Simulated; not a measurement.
**Geometry relaxation of YbCu4Ni (part 1 of 2)**

- system: YbCu4Ni (F-43m, 6 atoms in the cell)
- method: DFT PBE, scalar-relativistic, plane waves, PAW, no spin polarisation

The structure derives from a Materials Project entry. Figures and captions count atoms from 1; the log counts them from 0 in places.

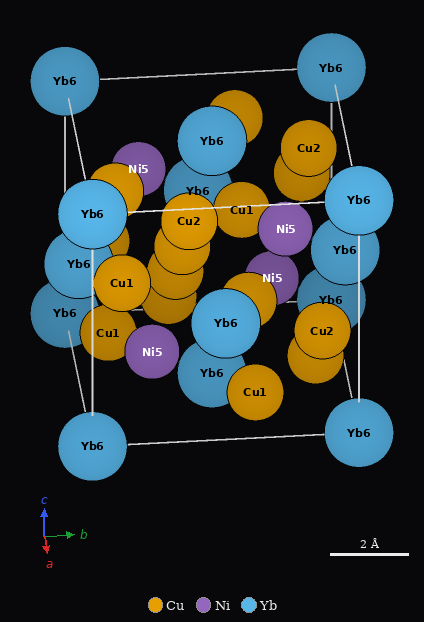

*The structure as given in the input (spheres-only view of the cell 4 times as large as that of the calculation, set on its symmetry axes, seen at an oblique angle; atoms are numbered from 1 in the order of the input). An atom can appear more than once, as a periodic image.*

Results in brief

| quantity | value |
| --- | --- |
| outcome | converged |
| space group (tolerance 0.01 Å) | F-43m (216) |
| electrons treated | 118 |
| free energy | −46135.9306 eV |
| Fermi energy | 15.895 eV |
| gap on the k-point mesh | none (metallic) |
| pressure | −0.01 GPa |
| final volume | 85.71 Å³ |
| largest force (length of the vector) at the end | 0.006 eV/Å |
| final cell | a = 4.949 Å, b = 4.949 Å, c = 4.949 Å, α = 60.00°, β = 60.00°, γ = 60.00° |
| hardware | 8 threads of Arm Neoverse V1, 24 GiB of memory available, shared host |
| wall time | 20 s (CPU time 2.5 min) |
| peak memory | 0.7 GiB |

Remarks

The run has no spin polarisation, so a magnetic state may lie lower.

Input
```yaml
crystal:
  lattice:
    - [0.0, 3.45872363, 3.45872363]
    - [3.45872363, 0.0, 3.45872363]
    - [3.45872363, 3.45872363, 0.0]
  atoms:
    - { symbol: Cu, position: [0.62430533, 0.12708401, 0.62430533] }
    - { symbol: Cu, position: [0.62430533, 0.62430533, 0.12708401] }
    - { symbol: Cu, position: [0.62430533, 0.62430533, 0.62430533] }
    - { symbol: Cu, position: [0.12708401, 0.62430533, 0.62430533] }
    - { symbol: Ni, position: [0.25, 0.25, 0.25] }
    - { symbol: Yb, position: [0.0, 0.0, 0.0] }
basis:
  ecutwfc: 420
kpoints:
  mp_grid: { grid: [8, 8, 8] }
hamiltonian:
  xc: pbe
scf:
  occupations: { method: gaussian, width: 0.05 }
output:
  forces: true
  stress: true
  eigenvalues: true
relax:
  adjacent_minimum: "off"
  f_tol: 0.005
  max_steps: 80
  cell: { stress_tol: 0.05 }
```

Command:
```bash
dft run input.yaml --threads 8 --pin off --max-ram 14336MiB --backend cpu --events-out ev --progress --plain --runs-dir out
```

Log
```
Engine: dft, aarch64-unknown-linux-gnu
Pseudopotentials: kind: paw
Pseudopotential: Cu, paw, valence charge 19, recommended cutoff 420 eV (normal), Cu.paw
Pseudopotential: Ni, paw, valence charge 18, recommended cutoff 420 eV (normal), Ni.paw
Pseudopotential: Yb, paw, valence charge 24, recommended cutoff 420 eV (normal), Yb.paw
Functional definition: PBE
  parameter kappa = 0.804
  parameter beta = 0.06672455060314922
  exchange = pbe_x(kappa = kappa, mu = beta*pi^2/3)
  correlation = pbe_c(beta = beta)
Crystal: 6 atoms, lattice volume = 82.752 Å³
Basis set: ecut = 420 eV, 1639 PW (Γ), exchange–correlation on 72×72×72 points (8 copies of the dense FFT grid, shifted against one another)
Bands: 71, of which v1, the nominal top of the filled ones, is band 59 counted from 1 (58 counted from 0)
Symmetry: 24 space group operations
Space group: F-43m (ITA 216), of the structure as read, at distance tolerance 4.4e-5 Å
k-points: 29 of 512 (time reversal used)
Non-local potential: Cu, projectors of the file, l = 0: 3, l = 1: 2, l = 2: 3, l = 3: 1
Non-local potential: Ni, projectors of the file, l = 0: 3, l = 1: 2, l = 2: 3, l = 3: 1
Non-local potential: Yb, projectors of the file, l = 0: 3, l = 1: 2, l = 2: 2, l = 3: 3
PAW form: soft (Blöchl's): semilocal exchange-correlation on the pseudo side does not see the compensation charge
PAW one-centre angular grid: Cu, 590 points (default); XC on 64 Gauss nodes
PAW one-centre angular grid: Ni, 590 points (default); XC on 64 Gauss nodes
PAW one-centre angular grid: Yb, 590 points (default); XC on 64 Gauss nodes
Initial density: superposition of atomic densities (neutral atoms: chi_scale 0, normalization atom), corrected by the library's trained network
Initial wavefunctions: pseudopotential atomic-orbital guess
Functional: x = pbe(κ = 0.804, μ = 0.2195149727645171), c = pbe(β = 0.06672455060314922)
SCF iter   1: F=—  HF=-46135.907231 eV  |F-HF|=—  |Δ(HF+E_count)|=         —  Δρ=1.59e-2  dr2=1.89e-1  ethr=1.77e-3  ⟨swp⟩=5.0  Hψ=8271  notcnv=0  defer=83
preconditioner: auto → Kerker (q_TF=auto, 2.895 Å⁻¹)  [metal: Δε(μ)=0.045 eV  Ē_g=9.322 eV  σ=0.050 eV  W_gap=0.46  n_scr=26 (ndim 8)  ℏωp=35.6 eV  f_vac=0.000  D(μ)=3.78/eV (n_scr^D=26)]
SCF iter   2: F=—  HF=-46135.895969 eV  |F-HF|=—  |Δ(HF+E_count)|=   1.13e-2  Δρ=6.09e-3  dr2=3.06e-2  ethr=1.60e-4  ⟨swp⟩=2.0  Hψ=3258  notcnv=0  defer=126
SCF iter   3: F=—  HF=-46135.893907 eV  |F-HF|=—  |Δ(HF+E_count)|=   2.06e-3  Δρ=2.03e-3  dr2=4.41e-3  ethr=2.59e-5  ⟨swp⟩=1.6  Hψ=2324  notcnv=0  defer=126
SCF iter   4: F=—  HF=-46135.893325 eV  |F-HF|=—  |Δ(HF+E_count)|=   5.81e-4  Δρ=4.03e-4  dr2=1.87e-4  ethr=3.74e-6  ⟨swp⟩=2.0  Hψ=2725  notcnv=0  defer=126
SCF iter   5: F=—  HF=-46135.893432 eV  |F-HF|=—  |Δ(HF+E_count)|=   1.06e-4  Δρ=2.39e-4  dr2=3.55e-5  ethr=1.58e-7  ⟨swp⟩=2.0  Hψ=3465  notcnv=0  defer=126
SCF iter   6: F=—  HF=-46135.893438 eV  |F-HF|=—  |Δ(HF+E_count)|=   6.85e-6  Δρ=1.26e-4  dr2=1.48e-5  ethr=3.01e-8  ⟨swp⟩=2.0  Hψ=3308  notcnv=0  defer=126
SCF iter   7: F=—  HF=-46135.893437 eV  |F-HF|=—  |Δ(HF+E_count)|=   1.10e-6  Δρ=2.59e-5  dr2=7.70e-7  ethr=1.25e-8  ⟨swp⟩=2.0  Hψ=3101  notcnv=0  defer=126
SCF iter   8: F=—  HF=-46135.893437 eV  |F-HF|=—  |Δ(HF+E_count)|=   6.80e-7  Δρ=2.55e-5  dr2=4.38e-7  ethr=8.47e-11  ⟨swp⟩=11.1  Hψ=12801  notcnv=0
SCF iter   9: F=—  HF=-46135.893437 eV  |F-HF|=—  |Δ(HF+E_count)|=   2.42e-8  Δρ=1.26e-5  dr2=1.51e-7  ethr=3.71e-10  ⟨swp⟩=1.1  Hψ=1950  notcnv=0
SCF iter  10: F=-46135.893437 eV  HF=-46135.893437 eV  |F-HF|=2.44e-8  |Δ(HF+E_count)|=   2.10e-8  Δρ=3.62e-6  dr2=1.08e-8  ethr=8.47e-11  ⟨swp⟩=5.0  Hψ=7406  notcnv=0
SCF 1 converged in 10 iterations: F = -46135.893437 eV  dr2 = 1.08e-8
  greatest PAW one-centre occupation: 1.001 electrons in one spin orbital (limit 2), on the Ni atom at site 4 (counted from 0), in its partial waves of l = 1
relax step   1: F+E_penalty+E_count = -46135.89343651 eV  Δ(F+E_penalty+E_count) = +0.000e0 eV  max|allowed force component| = 5.430e-2 eV/Å  Δτ_max = 0.0000 Å  P = +4.091 GPa  Ω = 82.752 Å³  (10 SCF iters, dr2 threshold 1.00e-7 eV, accepted)
Crystal: 6 atoms, lattice volume = 84.798 Å³
Initial density: handed on by an earlier stage of this run
Initial wavefunctions: those handed on with the density
iter 1 solved again at ethr=1.44e-4 eV; its pass at ethr=3.10e-3 eV (dr2=1.70e-1 eV) is discarded
SCF iter   1: F=—  HF=-46135.943035 eV  |F-HF|=—  |Δ(HF+E_count)|=         —  Δρ=1.50e-2  dr2=1.70e-1  ethr=1.44e-4  ⟨swp⟩=2.0  Hψ=10476  notcnv=0
preconditioner: auto → Kerker (q_TF=auto, 2.883 Å⁻¹)  [metal: Δε(μ)=0.041 eV  Ē_g=9.205 eV  σ=0.050 eV  W_gap=0.44  n_scr=26 (ndim 8)  ℏωp=35.2 eV  f_vac=0.000  D(μ)=3.88/eV (n_scr^D=26)]
SCF iter   2: F=—  HF=-46135.928012 eV  |F-HF|=—  |Δ(HF+E_count)|=   1.50e-2  Δρ=5.76e-3  dr2=3.15e-2  ethr=1.44e-4  ⟨swp⟩=2.0  Hψ=2463  notcnv=0
SCF iter   3: F=—  HF=-46135.926553 eV  |F-HF|=—  |Δ(HF+E_count)|=   1.46e-3  Δρ=1.43e-3  dr2=2.30e-3  ethr=2.67e-5  ⟨swp⟩=2.3  Hψ=2697  notcnv=0
SCF iter   4: F=—  HF=-46135.926474 eV  |F-HF|=—  |Δ(HF+E_count)|=   7.91e-5  Δρ=1.11e-3  dr2=9.41e-4  ethr=1.95e-6  ⟨swp⟩=2.0  Hψ=3569  notcnv=0
SCF iter   5: F=—  HF=-46135.926485 eV  |F-HF|=—  |Δ(HF+E_count)|=   1.12e-5  Δρ=1.49e-3  dr2=9.26e-4  ethr=7.98e-7  ⟨swp⟩=2.5  Hψ=3717  notcnv=0
SCF iter   6: F=—  HF=-46135.926276 eV  |F-HF|=—  |Δ(HF+E_count)|=   2.09e-4  Δρ=5.78e-4  dr2=1.48e-4  ethr=7.84e-7  ⟨swp⟩=2.3  Hψ=3172  notcnv=0
SCF iter   7: F=—  HF=-46135.926184 eV  |F-HF|=—  |Δ(HF+E_count)|=   9.22e-5  Δρ=1.44e-4  dr2=1.10e-5  ethr=1.25e-7  ⟨swp⟩=2.0  Hψ=3022  notcnv=0
SCF iter   8: F=—  HF=-46135.926180 eV  |F-HF|=—  |Δ(HF+E_count)|=   3.57e-6  Δρ=1.02e-4  dr2=4.44e-6  ethr=9.32e-9  ⟨swp⟩=2.0  Hψ=3427  notcnv=0
SCF iter   9: F=-46135.926177 eV  HF=-46135.926178 eV  |F-HF|=4.24e-7  |Δ(HF+E_count)|=   2.31e-6  Δρ=2.36e-5  dr2=2.42e-7  ethr=5.08e-10  ⟨swp⟩=6.1  Hψ=12489  notcnv=0
SCF 2 converged in 9 iterations: F = -46135.926177 eV  dr2 = 2.42e-7
relax step   2: F+E_penalty+E_count = -46135.92617729 eV  Δ(F+E_penalty+E_count) = -3.274e-2 eV  max|allowed force component| = 2.351e-2 eV/Å  Δτ_max = 0.0022 Å  P = +1.182 GPa  Ω = 84.798 Å³  energy of the carried Pulay correction = -1.077e-3 eV  (9 SCF iters, dr2 threshold 6.00e-7 eV, accepted)
Crystal: 6 atoms, lattice volume = 85.663 Å³
Basis set: ecut = 420 eV, 1687 PW (Γ), exchange–correlation on 72×72×72 points (8 copies of the dense FFT grid, shifted against one another)
iter 1 solved again at ethr=2.66e-5 eV; its pass at ethr=3.10e-3 eV (dr2=3.14e-2 eV) is discarded
SCF iter   1: F=—  HF=-46135.932067 eV  |F-HF|=—  |Δ(HF+E_count)|=         —  Δρ=6.21e-3  dr2=2.91e-2  ethr=2.66e-5  ⟨swp⟩=2.0  Hψ=8468  notcnv=0
preconditioner: auto → Kerker (q_TF=auto, 2.878 Å⁻¹)  [metal: Δε(μ)=0.041 eV  Ē_g=9.114 eV  σ=0.050 eV  W_gap=0.44  n_scr=26 (ndim 8)  ℏωp=35.0 eV  f_vac=0.000  D(μ)=3.99/eV (n_scr^D=26)]
SCF iter   2: F=—  HF=-46135.929541 eV  |F-HF|=—  |Δ(HF+E_count)|=   2.53e-3  Δρ=2.35e-3  dr2=5.34e-3  ethr=2.47e-5  ⟨swp⟩=1.0  Hψ=2060  notcnv=0
SCF iter   3: F=—  HF=-46135.929244 eV  |F-HF|=—  |Δ(HF+E_count)|=   2.97e-4  Δρ=5.55e-4  dr2=4.53e-4  ethr=4.52e-6  ⟨swp⟩=1.8  Hψ=2463  notcnv=0
SCF iter   4: F=—  HF=-46135.929221 eV  |F-HF|=—  |Δ(HF+E_count)|=   2.23e-5  Δρ=1.57e-4  dr2=4.91e-5  ethr=3.84e-7  ⟨swp⟩=2.0  Hψ=3429  notcnv=0
SCF iter   5: F=—  HF=-46135.929224 eV  |F-HF|=—  |Δ(HF+E_count)|=   3.23e-6  Δρ=2.88e-4  dr2=3.60e-5  ethr=4.16e-8  ⟨swp⟩=2.4  Hψ=3881  notcnv=0
SCF iter   6: F=—  HF=-46135.929216 eV  |F-HF|=—  |Δ(HF+E_count)|=   8.37e-6  Δρ=7.94e-5  dr2=5.33e-6  ethr=3.05e-8  ⟨swp⟩=2.0  Hψ=3267  notcnv=0
SCF iter   7: F=—  HF=-46135.929216 eV  |F-HF|=—  |Δ(HF+E_count)|=   2.83e-7  Δρ=2.06e-5  dr2=6.66e-7  ethr=4.51e-9  ⟨swp⟩=2.0  Hψ=3498  notcnv=0
SCF iter   8: F=-46135.929215 eV  HF=-46135.929216 eV  |F-HF|=2.67e-7  |Δ(HF+E_count)|=   2.92e-7  Δρ=1.31e-5  dr2=7.26e-8  ethr=5.08e-10  ⟨swp⟩=7.1  Hψ=10644  notcnv=0
SCF 3 converged in 8 iterations: F = -46135.929215 eV  dr2 = 7.26e-8
relax step   3: F+E_penalty+E_count = -46135.92921528 eV  Δ(F+E_penalty+E_count) = -3.038e-3 eV  max|allowed force component| = 6.054e-3 eV/Å  Δτ_max = 0.0014 Å  P = +0.069 GPa  Ω = 85.663 Å³  energy of the carried Pulay correction = -1.524e-3 eV  (8 SCF iters, dr2 threshold 6.00e-7 eV, accepted)
Crystal: 6 atoms, lattice volume = 85.713 Å³
iter 1 solved again at ethr=8.42e-8 eV; its pass at ethr=3.10e-3 eV (dr2=9.94e-5 eV) is discarded
SCF iter   1: F=—  HF=-46135.929215 eV  |F-HF|=—  |Δ(HF+E_count)|=         —  Δρ=3.62e-4  dr2=9.45e-5  ethr=8.42e-8  ⟨swp⟩=2.0  Hψ=7578  notcnv=0
preconditioner: auto → Kerker (q_TF=auto, 2.878 Å⁻¹)  [metal: Δε(μ)=0.040 eV  Ē_g=9.089 eV  σ=0.050 eV  W_gap=0.42  n_scr=26 (ndim 8)  ℏωp=35.0 eV  f_vac=0.000  D(μ)=4.15/eV (n_scr^D=26)]
SCF iter   2: F=—  HF=-46135.929202 eV  |F-HF|=—  |Δ(HF+E_count)|=   1.26e-5  Δρ=1.50e-4  dr2=1.93e-5  ethr=8.01e-8  ⟨swp⟩=1.0  Hψ=2059  notcnv=0
SCF iter   3: F=—  HF=-46135.929206 eV  |F-HF|=—  |Δ(HF+E_count)|=   3.40e-6  Δρ=3.53e-5  dr2=1.90e-6  ethr=1.64e-8  ⟨swp⟩=1.5  Hψ=2076  notcnv=0
SCF iter   4: F=—  HF=-46135.929208 eV  |F-HF|=—  |Δ(HF+E_count)|=   2.53e-6  Δρ=1.50e-5  dr2=1.87e-7  ethr=1.61e-9  ⟨swp⟩=2.0  Hψ=3477  notcnv=0
SCF iter   5: F=—  HF=-46135.929208 eV  |F-HF|=—  |Δ(HF+E_count)|=   4.31e-9  Δρ=6.25e-6  dr2=3.48e-8  ethr=1.58e-10  ⟨swp⟩=2.3  Hψ=3731  notcnv=0
SCF iter   6: F=-46135.929208 eV  HF=-46135.929208 eV  |F-HF|=8.45e-9  |Δ(HF+E_count)|=   5.38e-9  Δρ=3.18e-6  dr2=1.04e-8  ethr=1.01e-11  ⟨swp⟩=6.4  Hψ=9903  notcnv=0
SCF 4 converged in 6 iterations: F = -46135.929208 eV  dr2 = 1.04e-8
relax step   4: F+E_penalty+E_count = -46135.92920825 eV  Δ(F+E_penalty+E_count) = +7.038e-6 eV  max|allowed force component| = 3.406e-3 eV/Å  Δτ_max = 0.0007 Å  P = +0.007 GPa  Ω = 85.713 Å³  energy of the carried Pulay correction = -1.550e-3 eV  (6 SCF iters, dr2 threshold 1.19e-8 eV, accepted)
Initial wavefunctions: pseudopotential atomic-orbital guess (no wavefunctions were taken with the density)
iter 1 solved again at ethr=1.24e-8 eV; its pass at ethr=3.10e-3 eV (dr2=1.46e-5 eV) is discarded
SCF iter   1: F=—  HF=-46135.928390 eV  |F-HF|=—  |Δ(HF+E_count)|=         —  Δρ=8.63e-4  dr2=1.41e-5  ethr=1.24e-8  ⟨swp⟩=5.2  Hψ=15606  notcnv=0
preconditioner: auto → Kerker (q_TF=auto, 2.878 Å⁻¹)  [metal: Δε(μ)=0.039 eV  Ē_g=9.088 eV  σ=0.050 eV  W_gap=0.42  n_scr=26 (ndim 8)  ℏωp=35.0 eV  f_vac=0.000  D(μ)=4.16/eV (n_scr^D=26)]
SCF iter   2: F=—  HF=-46135.929985 eV  |F-HF|=—  |Δ(HF+E_count)|=   1.60e-3  Δρ=4.40e-4  dr2=4.15e-6  ethr=1.19e-8  ⟨swp⟩=1.1  Hψ=2080  notcnv=0
SCF iter   3: F=—  HF=-46135.930564 eV  |F-HF|=—  |Δ(HF+E_count)|=   5.79e-4  Δρ=2.85e-5  dr2=2.82e-7  ethr=3.52e-9  ⟨swp⟩=2.0  Hψ=3449  notcnv=0
SCF iter   4: F=—  HF=-46135.930565 eV  |F-HF|=—  |Δ(HF+E_count)|=   1.08e-6  Δρ=5.21e-6  dr2=2.47e-8  ethr=2.39e-10  ⟨swp⟩=2.0  Hψ=3298  notcnv=0
SCF iter   5: F=—  HF=-46135.930565 eV  |F-HF|=—  |Δ(HF+E_count)|=  4.87e-10  Δρ=6.80e-6  dr2=1.99e-8  ethr=2.09e-11  ⟨swp⟩=2.0  Hψ=3513  notcnv=0
SCF iter   6: F=—  HF=-46135.930565 eV  |F-HF|=—  |Δ(HF+E_count)|=   1.85e-8  Δρ=1.18e-6  dr2=1.11e-9  ethr=1.68e-11  ⟨swp⟩=2.0  Hψ=3341  notcnv=0
SCF iter   7: F=—  HF=-46135.930565 eV  |F-HF|=—  |Δ(HF+E_count)|=  4.87e-10  Δρ=5.88e-7  dr2=3.53e-10  ethr=1.00e-12  ⟨swp⟩=2.0  Hψ=3687  notcnv=0
SCF iter   8: F=—  HF=-46135.930565 eV  |F-HF|=—  |Δ(HF+E_count)|=  2.91e-11  Δρ=2.09e-7  dr2=6.41e-11  ethr=1.00e-12  ⟨swp⟩=1.0  Hψ=2060  notcnv=0
SCF iter   9: F=-46135.930565 eV  HF=-46135.930565 eV  |F-HF|=1.46e-11  |Δ(HF+E_count)|=  1.46e-11  Δρ=5.16e-8  dr2=4.04e-12  ethr=1.00e-12  ⟨swp⟩=5.0  Hψ=8786  notcnv=0
SCF 5 converged in 9 iterations: F = -46135.930565 eV  dr2 = 4.04e-12
relax step   5: F+E_penalty+E_count = -46135.93056543 eV  Δ(F+E_penalty+E_count) = -1.357e-3 eV  max|allowed force component| = 3.426e-3 eV/Å  Δτ_max = 0.0000 Å  P = -0.011 GPa  Ω = 85.713 Å³  stress off target by 1.10e-2 GPa  SCF on the basis re-selected at this cell (its energy is not comparable with the rows above)  (9 SCF iters)
```

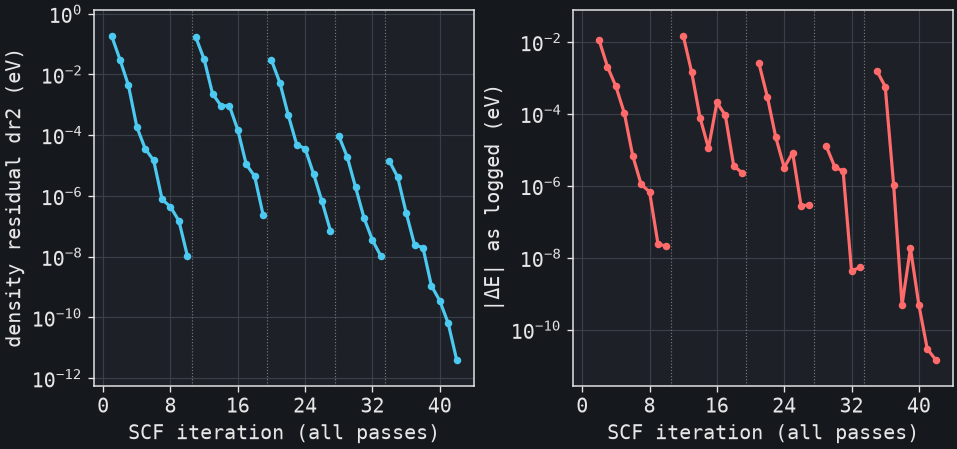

*Convergence of the self-consistent field: density residual dr2 and size of the energy change against the SCF iteration. The dotted lines part the SCF passes of the relaxation: geometry steps, rejected trials and re-solves on a re-selected basis.*

The 5 passes take 6 to 10 iterations each, 42 in all.
